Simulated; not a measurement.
# LiCl (Fm-3m): vibrational entropy S against temperature, fitted and tested on a withheld row

The database entry behind the starting cell differs from later determinations by our own check (0.1 to 0.3 % short, probably kX units), so it need not match the best structure at ambient conditions.

System: LiCl (Fm-3m), 1 Li and 1 Cl in the cell. Cell as run: a = 3.642, b = 3.642, c = 3.642 Å, angles 60.0, 60.0, 60.0°, 2 atoms. From the study “LiCl (Fm-3m): phonons and vibrational spectra”.

Method: DFT PBE, scalar-relativistic, plane waves, PAW. Settings shared by all rows: cutoff 420 eV, 8×8×8 k-mesh, 4×4×4 q-mesh, fixed occupations. Without the field, the optical modes at Γ form one degenerate level at 167 cm⁻¹. With the macroscopic field of the longitudinal modes the top of the zone-centre spectrum lies at 383 cm⁻¹, against 167 cm⁻¹ without it. These are harmonic frequencies at zero temperature: anharmonic shifts, linewidths and thermal expansion are left out.

Harmonic thermodynamic functions per atom, from the density of states. Interpolated from a 4×4×4 q mesh.

Results; the value marked ? is withheld:

| temperature (K) | vibrational entropy S (J/mol-atom/K) |
| --- | --- |
| 0 | 0.00 |
| 50 | 2.10 |
| 100 | 9.19 |
| 200 | 22.08 |
| 300 | 31.19 |
| 400 | ? |
| 500 | 43.39 |
| 600 | 47.84 |
| 700 | 51.63 |
| 800 | 54.92 |
| 900 | 57.83 |
| 1000 | 60.44 |

Q: Choose a law, fit it, and give the withheld vibrational entropy S (temperature = 400 K).

**Law.** At high temperature the harmonic entropy is S = 3R [ln(T/θ₀) + 1] + b/T², with kθ₀ the geometric mean of ħω, so S − 3R ln T is a straight line in 1/T² (3R = 24.943 J/(mol K), T in K). Only rows from 300 K up are used. In symbols, S − 3R ln T = c0 + c1 (10⁴/T²), with vibrational entropy S in J/mol-atom/K.

**Fit.** Least squares on 7 rows: the means are 0.0338953 for 10⁴/T² and -111.675 for S − 3R ln T; the sums about the means are Sxx = 0.00758787 and Sxy = 0.0585171. So c1 = Sxy/Sxx = 7.7119 and c0 = -111.675 − c1 × 0.0338953 = -111.937.

| temperature (K) | 10⁴/T² | S − 3R ln T | computed | fit | computed − fit |
| --- | --- | --- | --- | --- | --- |
| 300 | 0.11111 | -111.0817 | 31.19 | 31.192 | -0.002 |
| 500 | 0.04 | -111.6235 | 43.39 | 43.385 | 0.005 |
| 600 | 0.027778 | -111.7212 | 47.84 | 47.838 | 0.002 |
| 700 | 0.020408 | -111.7762 | 51.63 | 51.627 | 0.003 |
| 800 | 0.015625 | -111.8169 | 54.92 | 54.920 | 0.000 |
| 900 | 0.012346 | -111.8449 | 57.83 | 57.833 | -0.003 |
| 1000 | 0.01 | -111.8629 | 60.44 | 60.443 | -0.003 |

The intercept is 3R (1 − ln θ₀), so θ₀ = exp(1 − c0/3R) = 242 K, or 168 cm⁻¹.

**Prediction.** At temperature = 400 K, 10⁴/T² = 0.0625, the fit gives S − 3R ln T = -111.4550, so the law predicts 37.992 J/mol-atom/K. The computed value is 38.00 J/mol-atom/K, 0.008 above the prediction (under 0.1 % of it). The row lies between fitted rows, so this is an interpolation.

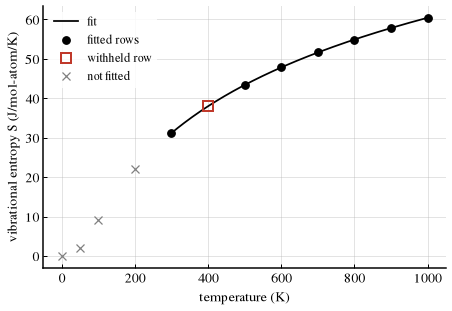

The rows, the fitted law and the withheld row.

Measured cost: 26 s on 4 threads of Arm Neoverse V2, shared host (DFPT phonons, PBE, LiCl, 2 atoms, k-mesh 8×8×8, cutoff 420 eV, q-mesh 4×4×4).

[Hosts, paths, dates, database ids (printed as entryN), source tags and the programs' standing remarks are cut or masked in the printed files.]
